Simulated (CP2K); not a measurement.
# A workflow on C2HF3O2 (trifluoroacetic acid)

We compute a geometry optimisation (singlet C2HF3O2, PM3), then energy and gradient (doublet [C2HF3O2]+, PM3), then a geometry optimisation (doublet [C2HF3O2]+, PM3) of C2HF3O2. 

The results are computed with CP2K 2026.2.

1 further run of the same task is left out (set aside as unsound or not needed).

**Measured values to compare with.**

CRC Handbook of Chemistry and Physics quotes, for the gas at 298.15 K: heat of formation -246.5 kcal/mol.

How close the calculation comes is told below.

### Step 1. The structure to begin with

C2HF3O2 has 8 atoms, charge 0, and is taken as a singlet. As SMILES, `O=C(O)C(F)(F)F`. The coordinates come from a GFN2-xTB relaxation. This is one conformer, not always the lowest. The run starts from this shape.

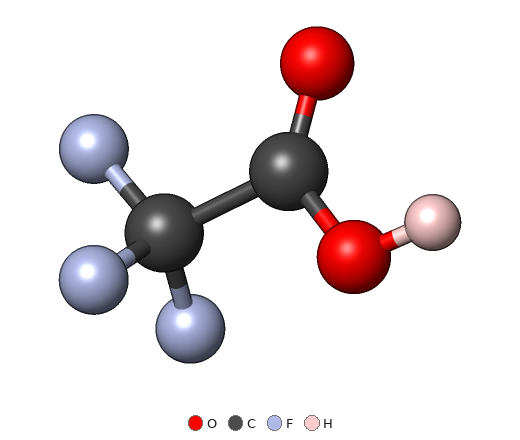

The structure, seen from a chosen angle (oxygen red, carbon dark grey, fluorine light blue, hydrogen pink).

### Step 2. A geometry optimisation at PM3 (run 1)

The input, molecule.xyz:

```xyz
8

O      1.722320    -0.318620     0.209600
C      0.532580    -0.356930     0.214640
O     -0.228650    -1.293700     0.740610
C     -0.368010     0.741380    -0.430980
F      0.361470     1.725630    -0.947290
F     -1.196750     1.275490     0.471380
F     -1.117830     0.229130    -1.412310
H      0.294870    -2.002390     1.154340
```

The input, gas.inp:

```
&FORCE_EVAL
   METHOD QUICKSTEP
   &DFT
      CHARGE 0
      MULTIPLICITY 1
      # Quickstep
      &QS
         METHOD PM3
         EPS_DEFAULT 1.0E-10
         &SE
            &COULOMB
               CUTOFF [angstrom] 50
               RC_RANGE [angstrom] 0
            &END COULOMB
            &EXCHANGE
               CUTOFF [angstrom] 50
               RC_RANGE [angstrom] 0
            &END EXCHANGE
         &END SE
      &END QS
      &POISSON
         PERIODIC NONE
         POISSON_SOLVER ANALYTIC
      &END POISSON
      &SCF
         SCF_GUESS ATOMIC
         EPS_SCF 1.0E-07
         MAX_SCF 100
         ADDED_MOS 2
         &DIAGONALIZATION
            ALGORITHM STANDARD
         &END DIAGONALIZATION
         &MIXING
            METHOD DIRECT_P_MIXING
            ALPHA 0.4
         &END MIXING
      &END SCF
      # extra output
      &PRINT
         &MOMENTS
            PERIODIC F
            REFERENCE COM
            MAX_MOMENT 1
         &END MOMENTS
         &MULLIKEN OFF
         &END MULLIKEN
         &HIRSHFELD OFF
         &END HIRSHFELD
      &END PRINT
   &END DFT
   # structure
   &SUBSYS
      # box in angstrom
      &CELL
         ABC [angstrom] 14.9 15.7 14.6
         PERIODIC NONE
      &END CELL
      &TOPOLOGY
         COORD_FILE_NAME molecule.xyz
         COORD_FILE_FORMAT XYZ
         &CENTER_COORDINATES
         &END CENTER_COORDINATES
      &END TOPOLOGY
   &END SUBSYS
&END FORCE_EVAL

&MOTION
   &GEO_OPT
      OPTIMIZER LBFGS
      MAX_ITER 100
      MAX_FORCE 4.5E-04
      RMS_FORCE 3.0E-04
   &END GEO_OPT
   &PRINT
      &TRAJECTORY
         &EACH
            GEO_OPT 1
         &END EACH
      &END TRAJECTORY
      &FORCES ON
         &EACH
            GEO_OPT 1
         &END EACH
      &END FORCES
      &RESTART OFF
      &END RESTART
      &RESTART_HISTORY OFF
      &END RESTART_HISTORY
   &END PRINT
&END MOTION

&GLOBAL
   PROJECT gas
   RUN_TYPE GEO_OPT
   PRINT_LEVEL LOW
&END GLOBAL
```

The run is started by

```sh
OMP_NUM_THREADS=1 cp2k.psmp -i gas.inp -o gas.out
```

What it wrote:

```text
CP2K| version string:                                       CP2K version 2026.2
[...]
 GLOBAL| Method name                                                        CP2K
[...]
 GLOBAL| Run type                                                        GEO_OPT
[...]
                             - Atoms:                                          8
[...]
                             - Spherical basis functions:                     29
[...]
 Number of electrons:                                                         42
[...]
     1 P_Mix/Diag. 0.40E+00    0.0     0.68707177       -72.2226161566 -7.22E+01
[...]
  *** SCF run converged in    19 steps ***
[...]
 ENERGY| Total FORCE_EVAL ( QS ) energy [hartree]            -79.448280563851768
[...]
 OPT| Step number                                                              1
[...]
 OPT| Total energy [hartree]                                      -79.4510463307
[...]
 OPT| Step number                                                             16
[...]
 OPT| Total energy [hartree]                                      -79.4537576514
[...]
 OPT| Step number                                                             17
[...]
 OPT| Total energy [hartree]                                      -79.4537589772
[...]
 ***                    GEOMETRY OPTIMIZATION COMPLETED                      ***
[...]
    10 DIIS/Diag.  0.54E-07    0.0     0.00000006       -79.4537589772 -4.26E-13
  *** SCF run converged in    10 steps ***
  Core-core repulsion energy [eV]:                           4263.85802500977752
  Core Hamiltonian energy [eV]:                             -3667.77317413655874
  Two-electron integral energy [eV]:                        -5516.26317049705176
  Electronic energy [eV]:                                   -6425.90475938508462
  Total energy [eV]:                                        -2162.04673437530664
  Atomic reference energy [eV]:                              2151.47230230482273
  Heat of formation [kcal/mol]:                              -243.85221587692615
[...]
 SE_DIPOLE| Moment [Debye]          0.15109831       1.69941148      -0.97683315
 SE_DIPOLE| Derivative [a.u.]       0.00000000       0.00000000       0.00000000
 ENERGY| Total FORCE_EVAL ( QS ) energy [hartree]            -79.453758977215131
[...]
```

It took 1.7 s on 1 thread of Intel Xeon Platinum 8488C (Sapphire Rapids), shared host; peak memory 0.19 GiB.

Step by step:

```tsv
step	energy from the first frame kept (eV)	largest force (eV/Å)
1	0.0000	1.1876
2	-0.0132	0.5793
3	-0.0260	0.6924
4	-0.0547	0.8015
5	-0.0674	0.3720
6	-0.0690	0.3973
7	-0.0708	0.1293
8	-0.0712	0.1016
9	-0.0724	0.1237
10	-0.0727	0.1991
11	-0.0731	0.0549
12	-0.0732	0.0412
13	-0.0733	0.0494
14	-0.0735	0.0475
15	-0.0737	0.0720
16	-0.0738	0.0535
17	-0.0738	0.0156
18	-0.0738	0.0156
```

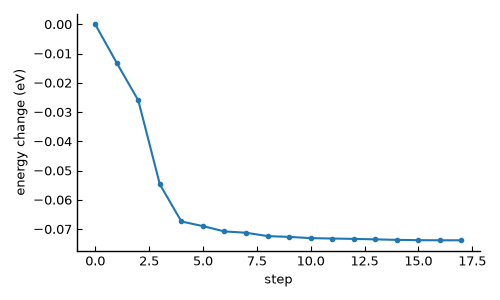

Energy along the run.

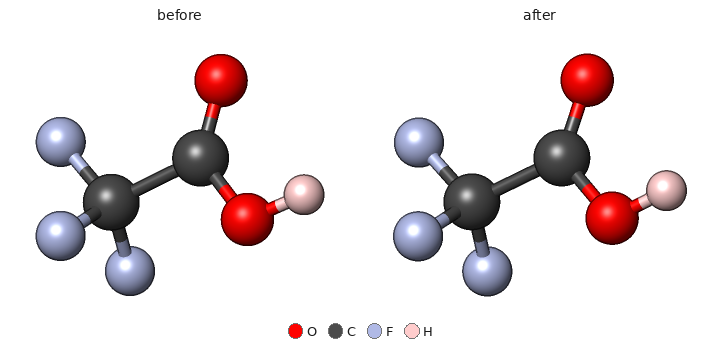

Before and after, at one scale.

After the run. Bond lengths: O1–C2 1.208 Å, C2–O3 1.344 Å, C2–C4 1.568 Å, C4–F5 1.347 Å, C4–F6 1.348 Å, C4–F7 1.348 Å, O3–H8 0.952 Å. Angles: O1–C2–O3 120.9°, O1–C2–C4 127.2°, O3–C2–C4 111.9°, C2–C4–F5 113.3°, C2–C4–F6 113.1°, C2–C4–F7 113.0°, F5–C4–F6 105.5°, F5–C4–F7 105.5°, F6–C4–F7 105.7°, C2–O3–H8 111.0°.

### Step 3. The doublet cation: energy and forces at PM3 (run 2)

The input, molecule.xyz:

```xyz
8

O      8.920180     7.594523     7.683837
C      7.713341     7.626825     7.645907
O      6.979507     6.645202     8.196515
C      6.814977     8.734888     6.994642
F      7.522560     9.748842     6.460317
F      5.966339     9.310397     7.869578
F      6.043687     8.266598     5.993243
H      7.537129     5.979756     8.587832
```

The input, job.inp:

```
&GLOBAL
 PROJECT_NAME job
 RUN_TYPE ENERGY_FORCE
 PRINT_LEVEL MEDIUM
&END GLOBAL
&FORCE_EVAL
 METHOD QUICKSTEP
 &DFT
  CHARGE 1
  MULTIPLICITY 2
  UKS T
  ! Quickstep
  &QS
   METHOD PM3
   EPS_DEFAULT 1.0E-10
   &SE
    &COULOMB
     CUTOFF [angstrom] 50
     RC_RANGE [angstrom] 0
    &END COULOMB
    &EXCHANGE
     CUTOFF [angstrom] 50
     RC_RANGE [angstrom] 0
    &END EXCHANGE
   &END SE
  &END QS
  ! cluster boundary conditions
  &POISSON
   PERIODIC NONE
   POISSON_SOLVER ANALYTIC
  &END POISSON
  &SCF
   SCF_GUESS ATOMIC
   EPS_SCF 1.0E-07
   MAX_SCF 150
   ADDED_MOS 8
   &DIAGONALIZATION
    ALGORITHM STANDARD
   &END DIAGONALIZATION
   &MIXING
    METHOD DIRECT_P_MIXING
    ALPHA 0.4
   &END MIXING
  &END SCF
  &PRINT
   &MOMENTS
    PERIODIC F
    REFERENCE COM
    MAX_MOMENT 1
   &END MOMENTS
   &MO ON
    ENERGIES T
    OCCUPATION_NUMBERS T
    NDIGITS 6
    &EACH
     QS_SCF 0
    &END EACH
    ADD_LAST NUMERIC
   &END MO
   &HIRSHFELD OFF
   &END HIRSHFELD
  &END PRINT
 &END DFT
 ! structure
 &SUBSYS
  &CELL
   ABC 15 15.8 14.6
   PERIODIC NONE
  &END CELL
  &TOPOLOGY
   COORD_FILE_NAME molecule.xyz
   COORD_FILE_FORMAT XYZ
   &CENTER_COORDINATES
   &END CENTER_COORDINATES
  &END TOPOLOGY
 &END SUBSYS
 &PRINT
  &FORCES ON
  &END FORCES
 &END PRINT
&END FORCE_EVAL
```

The run is started by

```sh
OMP_NUM_THREADS=1 cp2k.psmp -i job.inp > job.out 2>&1
```

What it wrote:

```text
CP2K| version string:                                       CP2K version 2026.2
[...]
 GLOBAL| Method name                                                        CP2K
[...]
 GLOBAL| Run type                                                   ENERGY_FORCE
[...]
                             - Atoms:                                          8
[...]
                             - Spherical basis functions:                     29
[...]
 Number of electrons:                                                         21
[...]
     1 P_Mix/Diag. 0.40E+00    0.0     0.34867715       -71.6878698151 -7.17E+01
[...]
    24 DIIS/Diag.  0.84E-07    0.0     0.00000009       -79.0208828970 -3.41E-13
  *** SCF run converged in    24 steps ***
  Core-core repulsion energy [eV]:                           4263.85846113144908
  Core Hamiltonian energy [eV]:                             -3595.86057705704843
  Two-electron integral energy [eV]:                        -5636.53092253992600
  Electronic energy [eV]:                                   -6414.12603832701097
  Total energy [eV]:                                        -2150.26757719556144
  Atomic reference energy [eV]:                              2151.47230230482273
  Heat of formation [kcal/mol]:                                27.78162320753967
[...]
 SE_DIPOLE| Moment [Debye]         -4.14100624       5.19028988      -3.05148156
 SE_DIPOLE| Derivative [a.u.]       0.00000000       0.00000000       0.00000000
 ENERGY| Total FORCE_EVAL ( QS ) energy [hartree]            -79.020882897048324
 FORCES| Atomic forces [hartree/bohr]
 FORCES|   Atom     x               y               z               |f|
 FORCES|      1  5.98689260E-02 -1.29715125E-05  9.86991746E-04   5.98770626E-02
 FORCES|      2 -7.49884039E-02 -3.02088143E-02  1.61171215E-02   8.24353977E-02
 FORCES|      3  2.32688571E-02  2.34574201E-02 -1.30813885E-02   3.55360801E-02
 FORCES|      4 -2.94562976E-02  4.27469756E-02 -2.50641983E-02   5.76471285E-02
 FORCES|      5  4.04841673E-03 -8.98059572E-03  5.11477490E-03   1.10996261E-02
 FORCES|      6  9.76722289E-03 -1.04974062E-02  1.40702900E-03   1.44074255E-02
 FORCES|      7  9.42550012E-03 -6.36593706E-03  8.74656650E-03   1.43480881E-02
 FORCES|      8 -1.93422132E-03 -1.01386709E-02  5.77310304E-03   1.18263510E-02
 FORCES| Sum     1.02695630E-15  3.33066907E-16  3.88578059E-16
 FORCES| Total atomic force                                       1.14741697E-15
[...]
```

Run time: 1.2 s. Hardware: 1 thread of Intel Xeon Platinum 8488C (Sapphire Rapids), shared host; peak memory 0.19 GiB.

### Step 4. The doublet cation: a structure relaxation at PM3 (run 3)

molecule.xyz is that of step 3.

The input, qs.inp:

```
&GLOBAL
    PROJECT qs
    RUN_TYPE GEO_OPT
    PRINT_LEVEL LOW
&END GLOBAL

&FORCE_EVAL
    METHOD QUICKSTEP
    &DFT
        CHARGE 1
        MULTIPLICITY 2
        SPIN_POLARIZED T
        &QS
            METHOD PM3
            EPS_DEFAULT 1.0E-10
            &SE
                &COULOMB
                    CUTOFF [angstrom] 50
                    RC_RANGE [angstrom] 0
                &END COULOMB
                &EXCHANGE
                    CUTOFF [angstrom] 50
                    RC_RANGE [angstrom] 0
                &END EXCHANGE
            &END SE
        &END QS
        &POISSON
            PERIODIC NONE
            POISSON_SOLVER ANALYTIC
        &END POISSON
        &SCF
            SCF_GUESS ATOMIC
            EPS_SCF 1.0E-07
            MAX_SCF 150
            ADDED_MOS 8
            &DIAGONALIZATION
                ALGORITHM STANDARD
            &END DIAGONALIZATION
            &MIXING
                METHOD DIRECT_P_MIXING
                ALPHA 0.4
            &END MIXING
        &END SCF
        &PRINT
            &MOMENTS
                PERIODIC F
                REFERENCE COM
                MAX_MOMENT 1
            &END MOMENTS
            &MULLIKEN OFF
            &END MULLIKEN
            &HIRSHFELD OFF
            &END HIRSHFELD
        &END PRINT
    &END DFT
    &SUBSYS
        &CELL
            ABC 15 15.8 14.6
            PERIODIC NONE
        &END CELL
        &TOPOLOGY
            COORD_FILE_NAME molecule.xyz
            COORD_FILE_FORMAT XYZ
            &CENTER_COORDINATES
            &END CENTER_COORDINATES
        &END TOPOLOGY
    &END SUBSYS
&END FORCE_EVAL

&MOTION
    &GEO_OPT
        OPTIMIZER LBFGS
        MAX_ITER 100
        MAX_FORCE 4.5E-04
        RMS_FORCE 3.0E-04
    &END GEO_OPT
    &PRINT
        &TRAJECTORY
            &EACH
                GEO_OPT 1
            &END EACH
        &END TRAJECTORY
        &FORCES ON
            &EACH
                GEO_OPT 1
            &END EACH
        &END FORCES
        &RESTART OFF
        &END RESTART
        &RESTART_HISTORY OFF
        &END RESTART_HISTORY
    &END PRINT
&END MOTION
```

The run is started by

```sh
OMP_NUM_THREADS=1 cp2k.psmp -i qs.inp -o qs.out
```

What it wrote:

```text
CP2K| version string:                                       CP2K version 2026.2
 CP2K| Input file name                                                    qs.inp

[... 94 lines left out ...]
  Step     Update method      Time    Convergence         Total energy    Change
[... 33 lines left out ...]
  Total energy [eV]:                                        -2150.26757719556144
[... 4 lines left out ...]
 SE_DIPOLE| Dipole type                                             non-periodic
[... 1 line left out ...]
 SE_DIPOLE| Moment [Debye]         -4.14100624       5.19028988      -3.05148156
[... 25 lines left out ...]
  Step     Update method      Time    Convergence         Total energy    Change
[... 33 lines left out ...]
  Heat of formation [kcal/mol]:                               290.38157803258497
[... 1 line left out ...]
 *******************************************************************************
 *   ___                                                                       *
 *  /   \                                                                      *
 * [ABORT]                                                                     *
 *  \___/     SCF run NOT converged. To continue the calculation regardless,   *
 *    |             please set the keyword IGNORE_CONVERGENCE_FAILURE.         *
 *  O/|                                                                        *
 * /| |                                                                        *
 * / \                                                            qs_scf.F:702 *
 *******************************************************************************

 ===== Routine Calling Stack =====

            8 scf_env_do_scf
            7 qs_energies
            6 qs_forces
            5 cp_eval_at
            4 cp_opt_gopt_step
            3 geoopt_lbfgs
            2 cp_geo_opt
            1 CP2K
```

It took 1.6 s on 1 thread of Intel Xeon Platinum 8488C (Sapphire Rapids), shared host; peak memory 0.18 GiB.

The iterations ended before the threshold was met.

### Step 5. Results

| quantity | value |
| --- | --- |
| run 1, PM3: total energy at the end | -79.45376 Eh |
| run 1, PM3: dipole moment | 1.97 D |
| run 1, PM3: heat of formation | -243.9 kcal/mol |
| doublet cation, run 2: total energy | -79.02088 Eh |
| doublet cation, run 2: HOMO energy (highest over α and β) | -20.59 eV |
| doublet cation, run 2: LUMO energy (lowest over α and β) | -11.07 eV |
| doublet cation, run 2: heat of formation at this unrelaxed shape | 27.8 kcal/mol |
| doublet cation, run 2: largest force on an atom | 4.239 eV/Å |
| doublet cation, run 3 | no result (not converged) |

The optimisation (run 1, PM3) took 17 steps. The measured heat of formation at 298 K is -246.5 kcal/mol (CRC Handbook of Chemistry and Physics); the method is off by +2.7 kcal/mol. 1 of the 3 runs did not end normally.
